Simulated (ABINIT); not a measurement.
# Beyond one shot: P2Ru (Pnnm), part 3 of 3

Aim: iterate the self-energy on P2Ru (Pnnm) and follow the gap from cycle to cycle.

ABINIT 10.8.3; LDA and many-body steps on it, plane waves. Known limits of the many-body steps: not at the basis limit; no spin polarisation; d states lean on the start; no spin-orbit coupling; coarse k mesh.

So far. Step 11 (QSGW, cycle 3): Against the cycle before, the gap moves by −0.014 eV.

**13. Screening, 2×2×4 mesh, 91 bands, screening to 108.8 eV**

This step: RPA screening on LDA from quasiparticle energies and orbitals, plane waves, norm-conserving pseudopotentials.

Input file run.abi:

```
acell 3*1.0 Angstrom
rprim 
  5.116900000000 0.000000000000 0.000000000000
  0.000000000000 5.891500000000 0.000000000000
  0.000000000000 0.000000000000 2.870900000000
ntypat 2
znucl 15 44
natom 6
typat 1 1 1 1 2 2
xred 
  0.161700000000 0.372700000000 0.000000000000
  0.838300000000 0.627300000000 0.000000000000
  0.661700000000 0.127300000000 0.500000000000
  0.338300000000 0.872700000000 0.500000000000
  0.000000000000 -0.000000000000 0.000000000000
  0.500000000000 0.500000000000 0.500000000000
pp_dirpath "pseudos"
pseudos "P.upf, Ru.upf"
ecut 40
ngkpt 2 2 4
nshiftk 1
shiftk 0 0 0
kptopt 1
chksymbreak 0
istwfk *1
occopt 1
irdwfk 1
optdriver 3
nband 91
ecuteps 4
inclvkb 2
awtr 1
symchi 1
irdqps 1
gwcalctyp 28
nqptdm 11
qptdm 
  0.5000000000 0.0000000000 0.0000000000
  0.0000000000 0.5000000000 0.0000000000
  0.5000000000 0.5000000000 0.0000000000
  0.0000000000 0.0000000000 0.2500000000
  0.5000000000 0.0000000000 0.2500000000
  0.0000000000 0.5000000000 0.2500000000
  0.5000000000 0.5000000000 0.2500000000
  0.0000000000 0.0000000000 0.5000000000
  0.5000000000 0.0000000000 0.5000000000
  0.0000000000 0.5000000000 0.5000000000
  0.5000000000 0.5000000000 0.5000000000
indata_prefix "in"
outdata_prefix "out"
tmpdata_prefix "tmp"
```

Input file mrgscr.stdin:

```
2
merged
q0_SCR
out_SCR
1
```

Command:

```console
OMP_NUM_THREADS=1 mpirun -n 8 abinit run.abi > log; mrgscr < mrgscr.stdin
```

Numbers of over 12 decimals in the logs are rounded to 6 here.

The program printed:

```text
.Version 10.8.3 of ABINIT. v10.8.2 released Aug 2026.

 Symmetries : space group Pn n m (# 58); Bravais oP (primitive ortho.)
[... echo of the input left out ...]
== DATASET  1 ==================================================================
-   mpi_nproc: 8, omp_nthreads: 1 (-1 if OMP is not activated)

--- !DatasetInfo
iteration_state: {dtset: 1, }
dimensions: {natom: 6, nkpt: 12, mband: 91, nsppol: 1, nspinor: 1, nspden: 1, mpw: 7104, }
cutoff_energies: {ecut:  40.0, pawecutdg:  -1.0, }
[...]
q-point number  1        q = ( 0.500000, 0.000000, 0.000000) [r.l.u.]
--------------------------------------------------------------------------------
[... chi0 elements left out ...]
  Average fulfillment of the sum rule on Im[epsilon] for q-point    2 :     63.95  [%]

--------------------------------------------------------------------------------
  q-point number  2        q = ( 0.000000, 0.500000, 0.000000) [r.l.u.]
--------------------------------------------------------------------------------
[... chi0 elements left out ...]
  Average fulfillment of the sum rule on Im[epsilon] for q-point    3 :     65.81  [%]

 [... 9 further q-points ...]
```

Wall time 16 s (8 MPI ranks of AMD EPYC 9R45, shared host); peak memory 4.5 GiB; 2.1 min of CPU time.

Numbers from this step:

- plasma frequency: 28.78 eV
- plane waves in the screening matrix: 211

This screening reads the quasiparticle levels of the cycle before.

**14. QSGW, cycle 4**

This step: QSGW on LDA, plane waves, norm-conserving pseudopotentials.

run.abi: that of step 13 with these lines changed.

```diff
@@ -27,12 +27,10 @@
 irdwfk 1
-optdriver 3
+optdriver 4
 nband 91
-ecuteps 4
-inclvkb 2
-awtr 1
-symchi 1
-irdqps 1
 gwcalctyp 28
-nqptdm 11
-qptdm 
+ecutsigx 40
+symsigma 0
+nkptgw 12
+kptgw 
+  0.0000000000 0.0000000000 0.0000000000
   0.5000000000 0.0000000000 0.0000000000
@@ -48,2 +46,20 @@
   0.5000000000 0.5000000000 0.5000000000
+bdgw 
+  9 34
+  9 34
+  9 34
+  9 34
+  9 34
+  9 34
+  9 34
+  9 34
+  9 34
+  9 34
+  9 34
+  9 34
+ecuteps 4
+irdscr 1
+ppmodel 1
+irdqps 1
+rhoqpmix 0.3
 indata_prefix "in"
```

Command:

```console
OMP_NUM_THREADS=1 mpirun -n 8 abinit run.abi > log
```

The program printed:

```text
.Version 10.8.3 of ABINIT. v10.8.2 released Aug 2026.

 Symmetries : space group Pn n m (# 58); Bravais oP (primitive ortho.)
[... echo of the input left out ...]
== DATASET  1 ==================================================================
-   mpi_nproc: 8, omp_nthreads: 1 (-1 if OMP is not activated)

--- !DatasetInfo
iteration_state: {dtset: 1, }
dimensions: {natom: 6, nkpt: 12, mband: 91, nsppol: 1, nspinor: 1, nspden: 1, mpw: 7104, }
cutoff_energies: {ecut:  40.0, pawecutdg:  -1.0, }
[...]
.  kptgw no:  4; Maximum DeltaE = (   0.072   0.001) for band index: 17
[...]
.  kptgw no: 11; Maximum DeltaE = (  -0.007  -0.000) for band index: 19
.  kptgw no: 12; Maximum DeltaE = (   0.039   0.001) for band index: 19

== END DATASET(S) ==============================================================
================================================================================

 -outvars: echo values of variables after computation  --------
           etotal      0.0000000000E+00
            nband          91
             nkpt          12
          spgroup          58
 [... the other variables as echoed above ...]

 Calculation completed.
```

Run time: 52 s. Hardware: 8 MPI ranks; peak memory 6.6 GiB.

This step gave:

```yaml
quasiparticle_gap_on_the_mesh: 1.145 eV
gap_of_the_density_functional_on_the_mesh: 0.4607 eV
k_of_the_valence_top: 0, 0.5, 0.5
k_of_the_conduction_bottom: 0, 0, 0.25
least_direct_quasiparticle_gap_on_the_computed_points: 1.865 eV
```

Against the cycle before, the gap moves by +0.056 eV.

**15. Screening, 2×2×4 mesh, 91 bands, screening to 108.8 eV**

This step: RPA screening on LDA, plane waves, norm-conserving pseudopotentials.

Input file run.abi:

```
acell 3*1.0 Angstrom
rprim 
  5.116900000000 0.000000000000 0.000000000000
  0.000000000000 5.891500000000 0.000000000000
  0.000000000000 0.000000000000 2.870900000000
ntypat 2
znucl 15 44
natom 6
typat 1 1 1 1 2 2
xred 
  0.161700000000 0.372700000000 0.000000000000
  0.838300000000 0.627300000000 0.000000000000
  0.661700000000 0.127300000000 0.500000000000
  0.338300000000 0.872700000000 0.500000000000
  0.000000000000 -0.000000000000 0.000000000000
  0.500000000000 0.500000000000 0.500000000000
pp_dirpath "pseudos"
pseudos "P.upf, Ru.upf"
ecut 40
ngkpt 2 2 4
nshiftk 1
shiftk 0 0 0
kptopt 1
chksymbreak 0
istwfk *1
occopt 1
irdwfk 1
optdriver 3
nband 91
ecuteps 4
inclvkb 2
awtr 1
symchi 1
gwcalctyp 28
mbpt_sciss 0.581 eV
nqptdm 1
qptdm 
  0 0 0
indata_prefix "in"
outdata_prefix "out"
tmpdata_prefix "tmp"
```

The program printed:

```text
.Version 10.8.3 of ABINIT. v10.8.2 released Aug 2026.

 Symmetries : space group Pn n m (# 58); Bravais oP (primitive ortho.)
[... echo of the input left out ...]
== DATASET  1 ==================================================================
-   mpi_nproc: 8, omp_nthreads: 1 (-1 if OMP is not activated)

--- !DatasetInfo
iteration_state: {dtset: 1, }
dimensions: {natom: 6, nkpt: 12, mband: 91, nsppol: 1, nspinor: 1, nspden: 1, mpw: 7104, }
cutoff_energies: {ecut:  40.0, pawecutdg:  -1.0, }
[...]
[... chi0 elements left out ...]
 For q-point:  0.000010 0.000020 0.000030
  dielectric constant =  13.9907
  dielectric constant without local fields =  14.7051

  Average fulfillment of the sum rule on Im[epsilon] for q-point    1 :     55.02  [%]
[... wings left out ...]
== END DATASET(S) ==============================================================
================================================================================

 -outvars: echo values of variables after computation  --------
           etotal      0.0000000000E+00
            nband          91
             nkpt          12
          spgroup          58
 [... the other variables as echoed above ...]

 Calculation completed.
```

Run time: 11 s. Hardware: 8 MPI ranks; peak memory 4.3 GiB; 90 s of CPU time.

Numbers from this step:

* ε∞ with local fields, on this mesh, along the program's q direction: 13.99
* the same without local fields: 14.71
* plasma frequency: 28.78 eV
* plane waves in the screening matrix: 211

This screening uses the functional's bands under a rigid shift, the mean opening of the cycle before.

**16. Screening, 2×2×4 mesh, 91 bands, screening to 108.8 eV**

This step: RPA screening on LDA from quasiparticle energies and orbitals, plane waves, norm-conserving pseudopotentials.

run.abi: that of step 15 with these lines changed.

```diff
@@ -33,7 +33,17 @@
 symchi 1
+irdqps 1
 gwcalctyp 28
-mbpt_sciss 0.581 eV
-nqptdm 1
+nqptdm 11
 qptdm 
-  0 0 0
+  0.5000000000 0.0000000000 0.0000000000
+  0.0000000000 0.5000000000 0.0000000000
+  0.5000000000 0.5000000000 0.0000000000
+  0.0000000000 0.0000000000 0.2500000000
+  0.5000000000 0.0000000000 0.2500000000
+  0.0000000000 0.5000000000 0.2500000000
+  0.5000000000 0.5000000000 0.2500000000
+  0.0000000000 0.0000000000 0.5000000000
+  0.5000000000 0.0000000000 0.5000000000
+  0.0000000000 0.5000000000 0.5000000000
+  0.5000000000 0.5000000000 0.5000000000
 indata_prefix "in"
```

mrgscr.stdin is that of step 13.

Command:

```console
OMP_NUM_THREADS=1 mpirun -n 8 abinit run.abi > log; mrgscr < mrgscr.stdin
```

The program printed:

```text
.Version 10.8.3 of ABINIT. v10.8.2 released Aug 2026.

 Symmetries : space group Pn n m (# 58); Bravais oP (primitive ortho.)
[... echo of the input left out ...]
== DATASET  1 ==================================================================
-   mpi_nproc: 8, omp_nthreads: 1 (-1 if OMP is not activated)

--- !DatasetInfo
iteration_state: {dtset: 1, }
dimensions: {natom: 6, nkpt: 12, mband: 91, nsppol: 1, nspinor: 1, nspden: 1, mpw: 7104, }
cutoff_energies: {ecut:  40.0, pawecutdg:  -1.0, }
[...]
q-point number  1        q = ( 0.500000, 0.000000, 0.000000) [r.l.u.]
--------------------------------------------------------------------------------
[... chi0 elements left out ...]
  Average fulfillment of the sum rule on Im[epsilon] for q-point    2 :     64.00  [%]

--------------------------------------------------------------------------------
  q-point number  2        q = ( 0.000000, 0.500000, 0.000000) [r.l.u.]
--------------------------------------------------------------------------------
[... chi0 elements left out ...]
  Average fulfillment of the sum rule on Im[epsilon] for q-point    3 :     65.86  [%]

 [... 9 further q-points ...]
```

It took 16 s on 8 MPI ranks; peak memory 4.5 GiB; 2.1 min of CPU time.

Numbers from this step:

```
plasma frequency                    : 28.78 eV
plane waves in the screening matrix : 211
```

This screening reads the quasiparticle levels of the cycle before.

**17. QSGW, cycle 5**

This step: QSGW on LDA, plane waves, norm-conserving pseudopotentials.

run.abi: that of step 16 with these lines changed.

```diff
@@ -27,12 +27,10 @@
 irdwfk 1
-optdriver 3
+optdriver 4
 nband 91
-ecuteps 4
-inclvkb 2
-awtr 1
-symchi 1
-irdqps 1
 gwcalctyp 28
-nqptdm 11
-qptdm 
+ecutsigx 40
+symsigma 0
+nkptgw 12
+kptgw 
+  0.0000000000 0.0000000000 0.0000000000
   0.5000000000 0.0000000000 0.0000000000
@@ -48,2 +46,20 @@
   0.5000000000 0.5000000000 0.5000000000
+bdgw 
+  9 34
+  9 34
+  9 34
+  9 34
+  9 34
+  9 34
+  9 34
+  9 34
+  9 34
+  9 34
+  9 34
+  9 34
+ecuteps 4
+irdscr 1
+ppmodel 1
+irdqps 1
+rhoqpmix 0.3
 indata_prefix "in"
```

Command:

```console
OMP_NUM_THREADS=1 mpirun -n 8 abinit run.abi > log
```

The program printed:

```text
.Version 10.8.3 of ABINIT. v10.8.2 released Aug 2026.

 Symmetries : space group Pn n m (# 58); Bravais oP (primitive ortho.)
[... echo of the input left out ...]
== DATASET  1 ==================================================================
-   mpi_nproc: 8, omp_nthreads: 1 (-1 if OMP is not activated)

--- !DatasetInfo
iteration_state: {dtset: 1, }
dimensions: {natom: 6, nkpt: 12, mband: 91, nsppol: 1, nspinor: 1, nspden: 1, mpw: 7104, }
cutoff_energies: {ecut:  40.0, pawecutdg:  -1.0, }
[...]
.  kptgw no:  4; Maximum DeltaE = (   0.008   0.000) for band index:  4
[...]
.  kptgw no: 11; Maximum DeltaE = (   0.026  -0.000) for band index:  2
.  kptgw no: 12; Maximum DeltaE = (   0.025   0.000) for band index:  2

== END DATASET(S) ==============================================================
================================================================================

 -outvars: echo values of variables after computation  --------
           etotal      0.0000000000E+00
            nband          91
             nkpt          12
          spgroup          58
 [... the other variables as echoed above ...]

 Calculation completed.
```

Run time: 52 s. Hardware: 8 MPI ranks; peak memory 6.6 GiB; 6.9 min of CPU time.

This step gave:

| Property | Result |
| --- | --- |
| quasiparticle gap on the mesh | 1.145 eV |
| gap of the density functional on the mesh | 0.4607 eV |
| k of the valence top | 0, 0, 0 |
| k of the conduction bottom | 0, 0, 0.25 |
| least direct quasiparticle gap on the computed points | 1.860 eV |

Against the cycle before, the gap moves by +0.000 eV.

**18. The runs together**

Times are wall times on 8 MPI ranks of AMD EPYC 9R45, shared host, good to a factor of about two. A run's time includes the screening step that it read.

| run | mesh | bands | screening cutoff (eV) | DFT gap (eV) | gap on the mesh (eV) | direct (eV) | ε∞ used | time |
| --- | --- | --- | --- | --- | --- | --- | --- | --- |
| G0W0 | 2×2×4 | 91 | 108.8 | 0.461 | 0.856 | 1.399 | 16.00 | 30 s |
| QSGW, cycle 1 | 2×2×4 | 91 | 108.8 | 0.461 | 0.906 | 1.249 | 16.00 | 75 s |
| QSGW, cycle 2 | 2×2×4 | 91 | 108.8 | 0.461 | 1.103 | 1.824 | 14.40 | 77 s |
| QSGW, cycle 3 | 2×2×4 | 91 | 108.8 | 0.461 | 1.089 | 1.850 | 14.17 | 80 s |
| QSGW, cycle 4 | 2×2×4 | 91 | 108.8 | 0.461 | 1.145 | 1.865 | 13.97 | 80 s |
| QSGW, cycle 5 | 2×2×4 | 91 | 108.8 | 0.461 | 1.145 | 1.860 | 13.99 | 79 s |

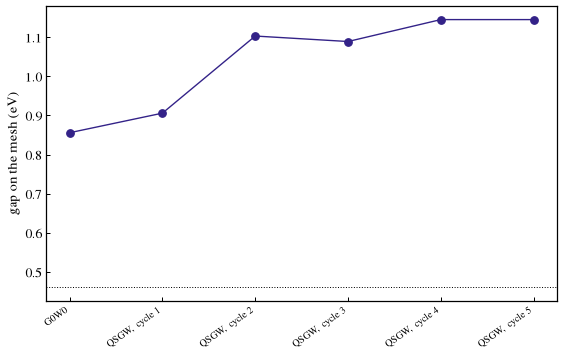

The gap through the cycles; the dotted line is the starting gap.

**19. Summary of results**

```yaml
g0w0: 0.856 eV
qsgw_cycle_1: 0.906 eV
qsgw_cycle_2: 1.103 eV
qsgw_cycle_3: 1.089 eV
qsgw_cycle_4: 1.145 eV
qsgw_cycle_5: 1.145 eV
known_limits: not at the basis limit; no spin polarisation; d states lean on the start; no spin-orbit coupling; coarse k mesh
```

Only the bands that the input lists are updated; the others, empty or deep, keep the functional's energies or take a rigid shift. QSGW ends at 1.15 eV, +0.29 eV from G0W0, after 5 cycles that took 6.1 min beside the first screening; the last moved the gap by 0.000 eV. Bands and cutoff are finite, so the gap is not at the basis limit. The miss can reach some tenths of an eV and take either sign; the mesh is an error of its own. The 2×2×4 mesh is coarse for this cell, which bears on the long-range parts of exchange and screening. In the updated screening the q = 0 part is built from Kohn-Sham bands under a rigid shift, the other q from the quasiparticle levels. The runs have no spin polarisation. For a closed low-spin shell that is the natural state; where a d or f shell is open it is a constraint, and the gap is then not the crystal's own. With d states at the gap, one-shot GW leans hard on its start. The many-body steps are scalar-relativistic: spin-orbit coupling is not in them.

[Paths, hosts, dates, memory and timing lines, banners, echoed tables and standing remarks are left out of the program output.]

[Logs are printed without paths, hosts, clocks, repeated set-up lines and the standing remarks that a program may print on its own settings, such as how far it seeks lower states.]

[Runs of the session that timed out or met a known fault of the program may be left out.]

[Hosts, paths, dates, database ids (printed as entryN), source tags and the programs' standing remarks are cut or masked in the printed files.]

[G0W0 gaps are taken among the corrected bands and points alone; a level outside them can change the order at an edge.]

[Where the unnamed code stands beside ABINIT at settings called matched, ABINIT's density can come from a denser mesh and the files from another edition; pairs whose starting gaps differed by over 0.03 eV were left out, so agreement reads better than it is.]
